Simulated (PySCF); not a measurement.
# C2H3N (isocyanomethane): revPBE/def2-SVPD

What is the vertical ionisation energy of C2H3N (isocyanomethane) at revPBE/def2-SVPD? Input form: a Python script.

Program for the calculation: PySCF 2.14.0.

2 further runs of the same task are left out: 1 that didn't finish, 1 set aside as unsound or not needed.

**Experimental background.**

NIST CCCBDB quotes, for the gas: dipole moment 3.85 D.

The results are compared with them further down.

## (1) The molecule

C2H3N: 6 atoms, total charge 0, spin state singlet. SMILES: `[C-]#[N+]C`. The coordinates come from a PBE0-D4/def2-TZVP relaxation.

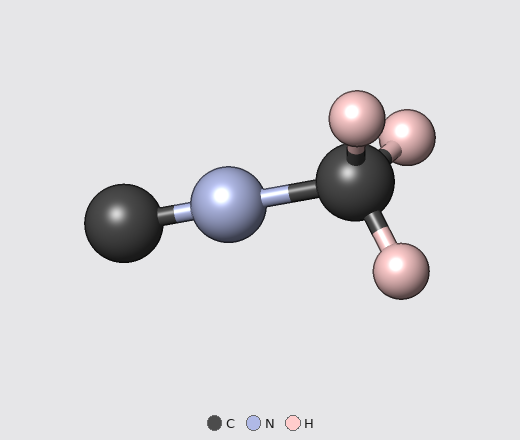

Viewed from a chosen angle; carbon dark grey, nitrogen light blue, hydrogen pink.

## (2) A single-point energy at revPBE/def2-SVPD

run.py

```python
from pyscf import gto, dft

system = gto.Mole()
system.atom = '''
C    0.799440  -1.723200   0.884040
N    0.355210  -0.765800   0.392860
C   -0.182520   0.393390  -0.201820
H   -1.130780   0.156250  -0.686030
H    0.510850   0.783150  -0.948300
H   -0.352210   1.156210   0.559240
'''
system.verbose = 4
system.max_memory = 1860
system.charge = 0
system.basis = 'def2-svpd'
system.spin = 0
system.build()

mf = dft.RKS(system, xc='revpbe')
mf.conv_tol = 1e-10
mf.grids.level = 5
mf.kernel()
if not mf.converged:
    mf = mf.newton().run(mf.mo_coeff, mf.mo_occ)

energy = mf.e_tot
print('E(%s) = %.9f' % ('REVPBE', energy))
```

Launch:

```sh
OMP_NUM_THREADS=1 python run.py
```

The program printed:

```text
PySCF version 2.14.0

[INPUT] num. atoms = 6
[INPUT] num. electrons = 22
[INPUT] charge = 0
[INPUT] spin (= nelec alpha-beta = 2S) = 0
[INPUT] symmetry False subgroup None
[INPUT] Mole.unit = angstrom
[INPUT] Symbol           X                Y                Z      unit          X                Y                Z       unit  Magmom
[INPUT]  1 C      0.799440000000  -1.723200000000   0.884040000000 AA    1.510722653022  -3.256376057851   1.670593483160 Bohr   0.0
[INPUT]  2 N      0.355210000000  -0.765800000000   0.392860000000 AA    0.671249616707  -1.447152266192   0.742397805297 Bohr   0.0
[INPUT]  3 C     -0.182520000000   0.393390000000  -0.201820000000 AA   -0.344912812256   0.743399360143  -0.381384526460 Bohr   0.0
[INPUT]  4 H     -1.130780000000   0.156250000000  -0.686030000000 AA   -2.136864507136   0.295269706963  -1.296408813235 Bohr   0.0
[INPUT]  5 H      0.510850000000   0.783150000000  -0.948300000000 AA    0.965366590734   1.479939014453  -1.792027283925 Bohr   0.0
[INPUT]  6 H     -0.352210000000   1.156210000000   0.559240000000 AA   -0.665580438333   2.184920242483   1.056810437902 Bohr   0.0

nuclear repulsion = 60.3515969435385
number of shells = 36
number of NR pGTOs = 120
number of NR cGTOs = 84
basis = def2-svpd
ecp = {}

******** <class 'pyscf.dft.rks.RKS'> ********
method = RKS
initial guess = minao
damping factor = 0
level_shift factor = 0
DIIS = <class 'pyscf.scf.diis.CDIIS'>
diis_start_cycle = 1
diis_space = 8
diis_damp = 0
SCF conv_tol = 1e-10
SCF conv_tol_grad = None
SCF max_cycles = 50
direct_scf = True
direct_scf_tol = 1e-13
XC library pyscf.dft.libxc version 7.0.0
    S. Lehtola, C. Steigemann, M. J.T. Oliveira, and M. A.L. Marques.,  SoftwareX 7, 1–5 (2018)
XC functionals = revpbe
    Y. Zhang and W. Yang.,  Phys. Rev. Lett. 80, 890 (1998)
    J. P. Perdew, K. Burke, and M. Ernzerhof.,  Phys. Rev. Lett. 77, 3865 (1996)
    J. P. Perdew, K. Burke, and M. Ernzerhof.,  Phys. Rev. Lett. 78, 1396 (1997)
radial grids:
    Treutler-Ahlrichs [JCP 102, 346 (1995); DOI:10.1063/1.469408] (M4) radial grids

becke partition: Becke, JCP 88, 2547 (1988); DOI:10.1063/1.454033
pruning grids: <function nwchem_prune>
grids dens level: 5
symmetrized grids: False
atomic radii adjust function: <function treutler_atomic_radii_adjust>
small_rho_cutoff = 0
Set gradient conv threshold to 1e-05
Initial guess from minao.
tot grids = 198696
init E= -132.774985260847
  HOMO = -0.324145359137982  LUMO = -0.0519549091219713  gap/eV = 7.40668
cycle= 1 E= -132.569756162356  delta_E= 0.205  |g|= 0.258  |ddm|= 3.13
  HOMO = -0.194741595840761  LUMO = -0.0067607910398868  gap/eV = 5.11522
cycle= 2 E= -132.552289875308  delta_E= 0.0175  |g|= 0.359  |ddm|= 0.786
  HOMO = -0.258060088236046  LUMO = -0.00646163824773866  gap/eV = 6.84634
cycle= 3 E= -132.579197607804  delta_E= -0.0269  |g|= 0.208  |ddm|= 0.467
  HOMO = -0.257439122727567  LUMO = -0.0135528738997755  gap/eV = 6.63648
cycle= 4 E= -132.588500230801  delta_E= -0.0093  |g|= 0.0245  |ddm|= 0.151
  HOMO = -0.254880721620204  LUMO = -0.0104133993810052  gap/eV = 6.65229
cycle= 5 E= -132.588652138952  delta_E= -0.000152  |g|= 0.00354  |ddm|= 0.0287
  HOMO = -0.255006097892291  LUMO = -0.0104417193813326  gap/eV = 6.65494
cycle= 6 E= -132.588654810368  delta_E= -2.67e-06  |g|= 0.00127  |ddm|= 0.00512
  HOMO = -0.25513721415024  LUMO = -0.0105553458630823  gap/eV = 6.65541
cycle= 7 E= -132.588655164318  delta_E= -3.54e-07  |g|= 0.000343  |ddm|= 0.00146
  HOMO = -0.255082680636439  LUMO = -0.010533341393839  gap/eV = 6.65453
cycle= 8 E= -132.58865519797  delta_E= -3.37e-08  |g|= 1.02e-05  |ddm|= 0.00037
  HOMO = -0.255082958098824  LUMO = -0.0105332968327101  gap/eV = 6.65454
cycle= 9 E= -132.588655197994  delta_E= -2.37e-11  |g|= 1.12e-06  |ddm|= 1.98e-05
  HOMO = -0.255082674380113  LUMO = -0.0105331564553067  gap/eV = 6.65453
Extra cycle  E= -132.588655197994  delta_E= -1.99e-13  |g|= 6.19e-07  |ddm|= 3.85e-06
converged SCF energy = -132.588655197994
E(REVPBE) = -132.588655198
```

Wall time 8.4 s (1 thread of Arm Neoverse V2, shared host); peak memory 0.4 GiB.

## (3) The doublet cation at the same level

input.py

```python
from pyscf import gto, dft

molecule = gto.Mole()
molecule.atom = '''
C      0.799440    -1.723200     0.884040
N      0.355210    -0.765800     0.392860
C     -0.182520     0.393390    -0.201820
H     -1.130780     0.156250    -0.686030
H      0.510850     0.783150    -0.948300
H     -0.352210     1.156210     0.559240
'''
molecule.verbose = 4
molecule.max_memory = 1860
molecule.basis = 'def2-svpd'
molecule.charge = 1
molecule.spin = 1
molecule.build()

mf = dft.UKS(molecule, xc='revpbe')
mf.grids.level = 5
mf.conv_tol = 1e-10
mf.kernel()
if not mf.converged:
    mf = mf.newton().run(mf.mo_coeff, mf.mo_occ)

e_final = mf.e_tot
print('Final energy', e_final)
```

Launch:

```sh
OMP_NUM_THREADS=1 python input.py
```

The program printed:

```text
PySCF version 2.14.0

[INPUT] num. atoms = 6
[INPUT] num. electrons = 21
[INPUT] charge = 1
[INPUT] spin (= nelec alpha-beta = 2S) = 1
[INPUT] symmetry False subgroup None
[INPUT] Mole.unit = angstrom
[INPUT] Symbol           X                Y                Z      unit          X                Y                Z       unit  Magmom
[INPUT]  1 C      0.799440000000  -1.723200000000   0.884040000000 AA    1.510722653022  -3.256376057851   1.670593483160 Bohr   0.0
[INPUT]  2 N      0.355210000000  -0.765800000000   0.392860000000 AA    0.671249616707  -1.447152266192   0.742397805297 Bohr   0.0
[INPUT]  3 C     -0.182520000000   0.393390000000  -0.201820000000 AA   -0.344912812256   0.743399360143  -0.381384526460 Bohr   0.0
[INPUT]  4 H     -1.130780000000   0.156250000000  -0.686030000000 AA   -2.136864507136   0.295269706963  -1.296408813235 Bohr   0.0
[INPUT]  5 H      0.510850000000   0.783150000000  -0.948300000000 AA    0.965366590734   1.479939014453  -1.792027283925 Bohr   0.0
[INPUT]  6 H     -0.352210000000   1.156210000000   0.559240000000 AA   -0.665580438333   2.184920242483   1.056810437902 Bohr   0.0

nuclear repulsion = 60.3515969435385
number of shells = 36
number of NR pGTOs = 120
number of NR cGTOs = 84
basis = def2-svpd
ecp = {}

[... 36 lines left out ...]
WARN: HOMO -0.324145359137981 >= LUMO -0.324145359137985
[... 4 lines left out ...]
WARN: beta  nocc = 10  HOMO -0.5624719136427 >= LUMO -0.562468534199952
[... 1 line left out ...]
WARN: HOMO -0.5624719136427 >= LUMO -0.562468534199952
[... 50 lines left out ...]
converged SCF energy = -132.184073643796  <S^2> = 0.7807039  2S+1 = 2.0304718
Final energy -132.18407364379584
```

Run time: 20 s. Hardware: 1 thread of Arm Neoverse V2, shared host; peak memory 0.42 GiB.

## (4) What came out

Level: revPBE/def2-SVPD.

| quantity | value |
| --- | --- |
| singlet C2H3N: total energy | -132.58866 Eh |
| singlet C2H3N: dipole moment | 3.97 D |
| singlet C2H3N: HOMO energy | -6.94 eV |
| singlet C2H3N: LUMO energy | -0.29 eV |
| singlet C2H3N: HOMO–LUMO gap | 6.65 eV |
| doublet cation: total energy | -132.18407 Eh |
| doublet cation: HOMO energy (highest over α and β) | -15.71 eV |
| doublet cation: LUMO energy (lowest over α and β) | -14.59 eV |
| doublet cation: ⟨S²⟩ | 0.781 |
| vertical ionisation energy (to the doublet cation) | 11.009 eV |

**Reading.** Removing an electron at fixed nuclei costs 11.01 eV (1062 kJ/mol). The negative HOMO energy of the first species, 6.94 eV, lies 4.07 eV below that difference. At revPBE/def2-SVPD: The measured dipole moment is 3.85 D (NIST CCCBDB); the computed value is 0.12 D (3 %) too high. Mulliken charges (doublet cation) run from +0.00 on H4 to +0.80 on C3; in a basis this large or diffuse they mean little.
